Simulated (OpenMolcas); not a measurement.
Multiconfigurational calculation, with input and output: Ti²⁺

- system: Ti²⁺, among 5 point charges of −2.6 e at 1.66 Å, trigonal bipyramid (D3h), axial distortion 1.17, whose field is part of the energies.
- method: state-averaged CASSCF, active space 2 electrons in the shell 3d, basis ANO-RCC-VDZP, DKH2 scalar Hamiltonian, spin-orbit coupling by RASSI with atomic mean-field integrals (OpenMolcas)

Input:
```
&GATEWAY
Coord
1

Ti 0.0 0.0 0.0
Basis=ANO-RCC-VDZP
Group=NoSym
NoMove
AngMom=0.0 0.0 0.0
AMFI
XField
5 Angstrom 0
1.660000 0.000000 0.000000 -2.600000
-0.830000 1.437602 0.000000 -2.600000
-0.830000 -1.437602 0.000000 -2.600000
0.000000 0.000000 1.942200 -2.600000
0.000000 0.000000 -1.942200 -2.600000
&SEWARD
&RASSCF
FileOrb=start.orb
Symmetry=1
Spin=3
nActEl=2 0 0
Inactive=9
Ras2=5
CIRoot=10 10 1
SDav=10
CIMx=300
Iter=120 100
PrWF=0.3
OrbListing=Nothing
MaxOrb=0
SupSym
1
10 10 11 12 13 14 23 24 25 26 27
>>> COPY $Project.JobIph JOB001
&RASSCF
FileOrb=start.orb
Symmetry=1
Spin=1
nActEl=2 0 0
Inactive=9
Ras2=5
CIRoot=15 15 1
SDav=15
CIMx=300
Iter=120 100
PrWF=0.3
OrbListing=Nothing
MaxOrb=0
SupSym
1
10 10 11 12 13 14 23 24 25 26 27
>>> COPY $Project.JobIph JOB002
&RASSI
NrOfJobIphs=2 10 15
1 2 3 4 5 6 7 8 9 10
1 2 3 4 5 6 7 8 9 10 11 12 13 14 15
IphNames
JOB001
JOB002
EJob
SpinOrbit
DIPRint=1.0
SOCoupling=1000.0
Subsets=2
Property=9
'ANGMOM' 1 'ANGMOM' 2 'ANGMOM' 3 'MLTPL  1' 1 'MLTPL  1' 2 'MLTPL  1' 3
'AMFI' 1 'AMFI' 2 'AMFI' 3
SOProperty=3
'ANGMOM' 1 'ANGMOM' 2 'ANGMOM' 3
```

The file start.orb holds starting orbitals from an earlier step. A driver script formed the levels outside the program, from RASSI's spin-orbit matrix and the active-space energies, averaged over the components of each term or state.

Log (extracts):
```
--- SEWARD ---
Basis set label: TI.ANO-RCC...5S4P2D1F.

      Electronic valence basis set:
      ------------------
      Associated Effective Charge  22.000000 au
      Associated Actual Charge     22.000000 au
      Nuclear Model: Point charge

      Shell  nPrim  nBasis  Cartesian Spherical Contaminant
         s      21       5        X
         p      15       4        X
         d      10       2                 X
         f       6       1                 X
                  Relativistic Douglas-Kroll-Hess integrals:
                    - DKH order of Hamiltonian: 2
                    - DKH order of Properties : 0
                  Atomic mean-field integrals
--- RASSCF ---
Wave function specifications:
      -----------------------------

      Number of closed shell electrons          18
      Number of electrons in active shells       2
      Max number of holes in RAS1 space          0
      Max nr of electrons in RAS3 space          0
      Number of inactive orbitals                9
      Number of active orbitals                  5
      Number of secondary orbitals              20
      Spin quantum number                      1.0
      State symmetry                             1
Orbital specifications:
      -----------------------

      Symmetry species                           1
                                                 a
      Frozen orbitals                            0
      Inactive orbitals                          9
      Active orbitals                            5
      RAS1 orbitals                              0
      RAS2 orbitals                              5
      RAS3 orbitals                              0
      Secondary orbitals                        20
      Deleted orbitals                           0
      Number of basis functions                 34
      Number of CSFs                            10
      Number of root(s) required                10
      Iter CI   SX   CI       RASSCF       Energy    max ROT     max BLB   max BLB  Level Ln srch  Step   QN
          iter iter root      energy       change     param      element    value   shift minimum  type update
 Nr of preliminary CI iterations:   1
        1   1    7    0  -859.89607539    0.00E+00  -1.52E-01*   6  34 1  1.08E-01*  0.27   0.00    SX    NO
        2   1    6    0  -859.92026662   -2.42E-02*  5.80E-02    8  21 1 -2.49E-02*  0.19   0.00    SX    NO
        3   1    6    0  -859.92353343   -3.27E-03*  2.09E-02    8  21 1 -8.13E-03*  0.16   0.00    SX    NO
        4   1    6    0  -859.92392043   -3.87E-04* -7.27E-03    8  21 1 -3.07E-03*  0.15   0.00    SX    NO
        5   1    5    0  -859.92396834   -4.79E-05*  3.99E-03    8  18 1  1.04E-03*  0.15   1.56    LS   YES
        6   1    5    0  -859.92397533   -7.00E-06* -5.55E-04   12  25 1 -1.63E-04*  0.15   1.01    QN   YES
        7   1    4    0  -859.92397546   -1.28E-07* -1.23E-04    9  22 1 -7.95E-05   0.15   1.13    QN   YES
        8   1    4    0  -859.92397547   -7.14E-09   1.53E-05    9  22 1  2.42E-05   0.15   0.82    QN   YES
      Convergence after  8 iterations
        9   1    4    0  -859.92397547   -4.78E-10   1.53E-05    9  31 1  1.22E-06   0.15   0.82    QN   YES
      Natural orbitals and occupation numbers for root  1
      sym 1:   0.007110   0.992890  -0.000000   0.992890   0.007110
      Natural orbitals and occupation numbers for root  2
      sym 1:   0.499999   0.500001  -0.000000   0.499999   0.500001
      Natural orbitals and occupation numbers for root  3
      sym 1:   0.499998   0.499998   0.000000   0.500002   0.500002
::    RASSCF root number  1 Total energy:   -860.04115370
::    RASSCF root number  2 Total energy:   -859.96974635
::    RASSCF root number  3 Total energy:   -859.96974635
::    RASSCF root number  4 Total energy:   -859.96314538
::    RASSCF root number  5 Total energy:   -859.96314538
::    RASSCF root number  6 Total energy:   -859.90800350
::    RASSCF root number  7 Total energy:   -859.90800350
::    RASSCF root number  8 Total energy:   -859.84173194
::    RASSCF root number  9 Total energy:   -859.84173191
::    RASSCF root number 10 Total energy:   -859.83334667
--- RASSCF ---
Wave function specifications:
      -----------------------------

      Number of closed shell electrons          18
      Number of electrons in active shells       2
      Max number of holes in RAS1 space          0
      Max nr of electrons in RAS3 space          0
      Number of inactive orbitals                9
      Number of active orbitals                  5
      Number of secondary orbitals              20
      Spin quantum number                      0.0
      State symmetry                             1
Orbital specifications:
      -----------------------

      Symmetry species                           1
                                                 a
      Frozen orbitals                            0
      Inactive orbitals                          9
      Active orbitals                            5
      RAS1 orbitals                              0
      RAS2 orbitals                              5
      RAS3 orbitals                              0
      Secondary orbitals                        20
      Deleted orbitals                           0
      Number of basis functions                 34
      Number of CSFs                            15
      Number of root(s) required                15
      Iter CI   SX   CI       RASSCF       Energy    max ROT     max BLB   max BLB  Level Ln srch  Step   QN
          iter iter root      energy       change     param      element    value   shift minimum  type update
 Nr of preliminary CI iterations:   1
        1   1    4    0  -859.87446864    0.00E+00   2.90E-02   12  25 1 -8.77E-03*  0.14   0.00    SX    NO
        2   1    6    0  -859.87536973   -9.01E-04* -6.27E-03    8  20 1 -1.19E-02*  0.13   0.00    SX    NO
        3   1    6    0  -859.87546135   -9.16E-05* -3.34E-03    7  22 1  2.15E-03*  0.14   0.00    SX    NO
        4   1    6    0  -859.87547472   -1.34E-05*  1.31E-03    8  20 1 -2.18E-03*  0.13   0.00    SX    NO
        5   1    5    0  -859.87547716   -2.44E-06*  5.07E-04    7  22 1  7.04E-04*  0.14   0.71    QN   YES
        6   1    4    0  -859.87547780   -6.38E-07* -8.65E-05    8  17 1  4.53E-05   0.13   1.06    QN   YES
        7   1    4    0  -859.87547781   -1.36E-08*  1.91E-05    9  21 1 -1.90E-05   0.13   1.24    QN   YES
        8   1    3    0  -859.87547781   -7.14E-10   7.18E-07    9  18 1  9.35E-07   0.13   1.02    QN   YES
      Convergence after  8 iterations
        9   1    3    0  -859.87547781   -2.96E-12   7.18E-07    7  31 1 -1.09E-07   0.13   1.02    QN   YES
      Natural orbitals and occupation numbers for root  1
      sym 1:   0.002104   0.997896   0.002104   0.997896   0.000000
      Natural orbitals and occupation numbers for root  2
      sym 1:  -0.000000   0.997896   0.002104   0.997896   0.002104
      Natural orbitals and occupation numbers for root  3
      sym 1:   0.034855   0.963297   0.003696   0.963297   0.034855
::    RASSCF root number  1 Total energy:   -860.00585329
::    RASSCF root number  2 Total energy:   -860.00585329
::    RASSCF root number  3 Total energy:   -859.97833616
::    RASSCF root number  4 Total energy:   -859.93074465
::    RASSCF root number  5 Total energy:   -859.93074465
::    RASSCF root number  6 Total energy:   -859.91220364
::    RASSCF root number  7 Total energy:   -859.91220364
::    RASSCF root number  8 Total energy:   -859.88794361
::    RASSCF root number  9 Total energy:   -859.88794361
::    RASSCF root number 10 Total energy:   -859.81194648
::    RASSCF root number 11 Total energy:   -859.81194648
::    RASSCF root number 12 Total energy:   -859.79904511
::    RASSCF root number 13 Total energy:   -859.78642370
::    RASSCF root number 14 Total energy:   -859.78642367
::    RASSCF root number 15 Total energy:   -859.68455520
--- RASSI ---
SPIN-FREE ENERGIES:
  (Shifted by EMIN (a.u.) =       -860.0411536967)

 SF State       Relative EMIN(au)   Rel lowest level(eV)    D:o, cm**(-1)      L_eff

     1             0.0000000000        0.0000000000              0.0000         2.6
    11             0.0353004047        0.9605729476           7747.5433         3.1
    12             0.0353004047        0.9605729476           7747.5433         3.1
    13             0.0628175361        1.7093522378          13786.8556         2.9
     2             0.0714073462        1.9430928785          15672.1010         2.9
     3             0.0714073462        1.9430928785          15672.1010         2.9
     4             0.0780083148        2.1227143848          17120.8461         2.8
     5             0.0780083195        2.1227145119          17120.8472         2.8
    14             0.1104090439        3.0043831380          24231.9842         2.0
    15             0.1104090458        3.0043831890          24231.9846         2.0
    16             0.1289500569        3.5089098038          28301.2662         3.9
    17             0.1289500569        3.5089098038          28301.2662         3.9
     7             0.1331501927        3.6232013214          29223.0895         1.1
     6             0.1331501927        3.6232013214          29223.0895         1.1
    18             0.1532100880        4.1690588802          33625.7276         3.7
    19             0.1532100913        4.1690589707          33625.7283         3.7
     8             0.1994217530        5.4265423472          43768.0157         2.9
     9             0.1994217879        5.4265432961          43768.0234         2.9
    10             0.2078070252        5.6547172285          45608.3703         1.4
    20             0.2292072128        6.2370459978          50305.1685         4.0
    21             0.2292072128        6.2370459978          50305.1685         4.0
    22             0.2421085855        6.5881102330          53136.6925         1.8
    23             0.2547299923        6.9315562076          55906.7711         3.0
    24             0.2547300294        6.9315572183          55906.7793         3.0
    25             0.3565984962        9.7035394138          78264.3235         2.3
     Dipole printing threshold changed to   1.00000000E+00

++ Dipole transition strengths (spin-free states):
   -----------------------------------------------
     for osc. strength at least  1.00000000E+00

  ( Max oscillator strength is only    9.1016607478272857E-036 )
--
Eigenvalues of complex Hamiltonian:
   -----------------------------------
  (Shifted by EMIN (a.u.) =       -860.0411536967)

 SO State       Relative EMIN(au)   Rel lowest level(eV)    D:o, cm**(-1)     J-value

     1            -0.0000062586        0.0000000000              0.0000         2.9
     2            -0.0000038234        0.0000662628              0.5344         2.8
     3            -0.0000038234        0.0000662628              0.5344         2.8
     4             0.0352929423        0.9605401884           7747.2791         2.5
     5             0.0352929423        0.9605401884           7747.2791         2.5
     6             0.0628141576        1.7094306094          13787.4877         2.9
     7             0.0707969090        1.9266523405          15539.4991         1.4
     8             0.0707969090        1.9266523407          15539.4991         1.4
     9             0.0714045823        1.9431879719          15672.8680         1.7
    10             0.0714045823        1.9431879719          15672.8680         1.7
    11             0.0720193626        1.9599169973          15807.7967         1.4
    12             0.0720193626        1.9599169973          15807.7967         1.4
    13             0.0777124205        2.1148329938          17057.2784         2.8
    14             0.0777151486        2.1149072304          17057.8772         2.8
    15             0.0780001499        2.1226625102          17120.4277         2.9
    16             0.0780001546        2.1226626373          17120.4288         2.9
    17             0.0783032385        2.1309099697          17186.9480         2.8
    18             0.0783032384        2.1309099695          17186.9480         2.8
    19             0.1104118057        3.0046285958          24233.9640         1.8
    20             0.1104118076        3.0046286467          24233.9644         1.8
    21             0.1289499104        3.5090761229          28302.6076         2.8
    22             0.1289499104        3.5090761229          28302.6076         2.8
    23             0.1329726162        3.6185395245          29185.4895         1.1
    24             0.1329748523        3.6186003714          29185.9803         1.1
    25             0.1331533717        3.6234581298          29225.1608         1.4
    26             0.1331533717        3.6234581298          29225.1608         1.4
    27             0.1333291920        3.6282424451          29263.7489         1.1
    28             0.1333291920        3.6282424451          29263.7489         1.1
    29             0.1532105358        4.1692413708          33627.1995         3.6
    30             0.1532105391        4.1692414613          33627.2002         3.6
    31             0.1989525706        5.4139455473          43666.4157         2.4
    32             0.1989525706        5.4139455473          43666.4157         2.4
    33             0.1994207538        5.4266854618          43769.1700         2.6
    34             0.1994207887        5.4266864105          43769.1777         2.6
    35             0.1998981539        5.4396761798          43873.9472         2.4
    36             0.1998981539        5.4396761798          43873.9472         2.4
    37             0.2077878186        5.6543648925          45605.5285         1.8
    38             0.2078083517        5.6549236257          45610.0350         1.6
    39             0.2078083517        5.6549236257          45610.0350         1.6
    40             0.2292079855        6.2372373293          50306.7117         1.5
    41             0.2292079855        6.2372373293          50306.7117         1.5
Weights of the five most important spin-orbit-free states for each spin-orbit state.

 SO State  Total energy (au)           Spin-free states, spin, and weights
 -------------------------------------------------------------------------------------------------------
    1        -0.000006       1 1.0  0.9999    4 1.0  0.0000    5 1.0  0.0000   13 0.0  0.0000    7 1.0  0.0000
    2        -0.000004       1 1.0  1.0000    5 1.0  0.0000   14 0.0  0.0000   18 0.0  0.0000    7 1.0  0.0000
    3        -0.000004       1 1.0  1.0000    4 1.0  0.0000   15 0.0  0.0000   19 0.0  0.0000    6 1.0  0.0000
    4         0.035293      12 0.0  0.9998    3 1.0  0.0001    2 1.0  0.0001    5 1.0  0.0000    4 1.0  0.0000
    5         0.035293      11 0.0  0.9998    2 1.0  0.0001    3 1.0  0.0001    4 1.0  0.0000    5 1.0  0.0000
    6         0.062814      13 0.0  0.9999    7 1.0  0.0000    6 1.0  0.0000    1 1.0  0.0000    4 1.0  0.0000
    7         0.070797       3 1.0  0.4999    2 1.0  0.4999   11 0.0  0.0001    9 1.0  0.0000   23 0.0  0.0000
    8         0.070797       2 1.0  0.4999    3 1.0  0.4999   12 0.0  0.0001    8 1.0  0.0000   24 0.0  0.0000
    9         0.071405       3 1.0  1.0000   16 0.0  0.0000    8 1.0  0.0000    9 1.0  0.0000   17 0.0  0.0000
   10         0.071405       2 1.0  1.0000   17 0.0  0.0000    8 1.0  0.0000    9 1.0  0.0000   16 0.0  0.0000
   11         0.072019       2 1.0  0.5000    3 1.0  0.5000   20 0.0  0.0000   21 0.0  0.0000    4 1.0  0.0000
   12         0.072019       3 1.0  0.5000    2 1.0  0.5000   21 0.0  0.0000   20 0.0  0.0000    4 1.0  0.0000
```

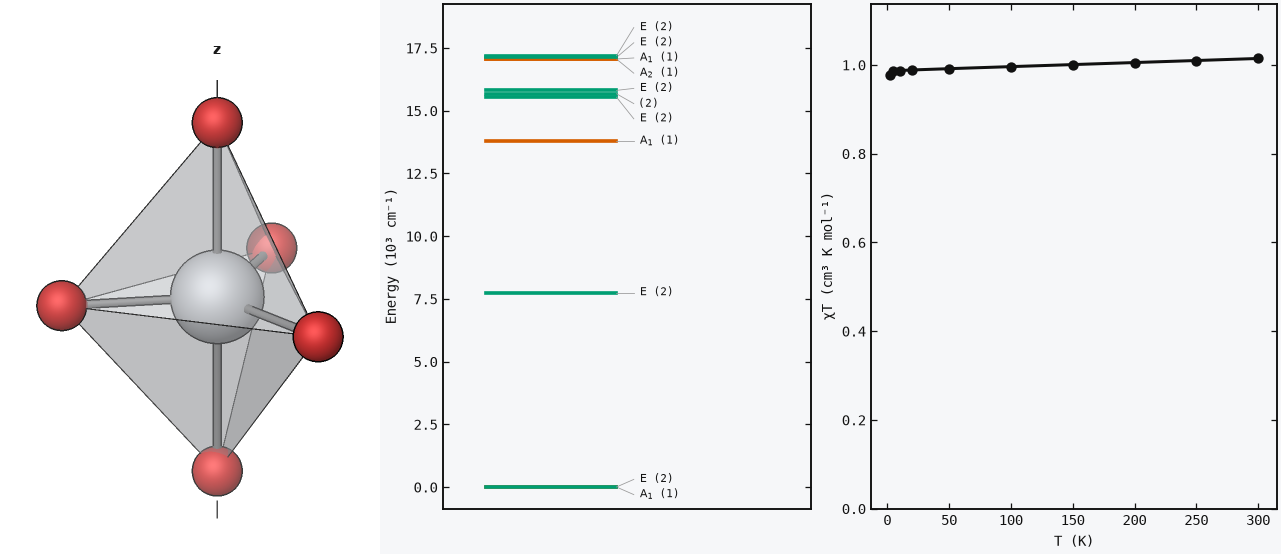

Fig. 1: Ti²⁺ (3d²) among 5 point charges of −2.6 e at 1.66 Å, arranged as: trigonal bipyramid (D3h), axial distortion 1.17, with its levels and susceptibility. Labels give the representation in O, Td, D4 or D3 as the site allows (double group for half-integer spin) where it could be assigned and, in brackets, the degeneracy; spin-free states, where drawn, share the zero of the spin-orbit levels. Powder susceptibility by Van Vleck's formula. The ground level is A₁, non-degenerate, 100 % from states of spin multiplicity 3. The next level lies at 0.53 cm⁻¹ (E). χT is 0.977 cm³ K mol⁻¹ at 2 K and 1.01 at 300 K, an effective moment of 2.85 μB.

Summary:

```tsv
quantity	value
outcome	converged
energy of the lowest spin-free term	−860.04115 hartree
energy of the lowest spin-orbit level	−860.04116 hartree
largest spread among components of a term	0.0 cm⁻¹
hardware	1 CPU thread, shared host
wall time	4.2 s
```

Remarks:

Without dynamic correlation the splittings between terms come out too large, often by 20 to 50 %. Limits: point charges lack covalency, field too small at true ligand charges.
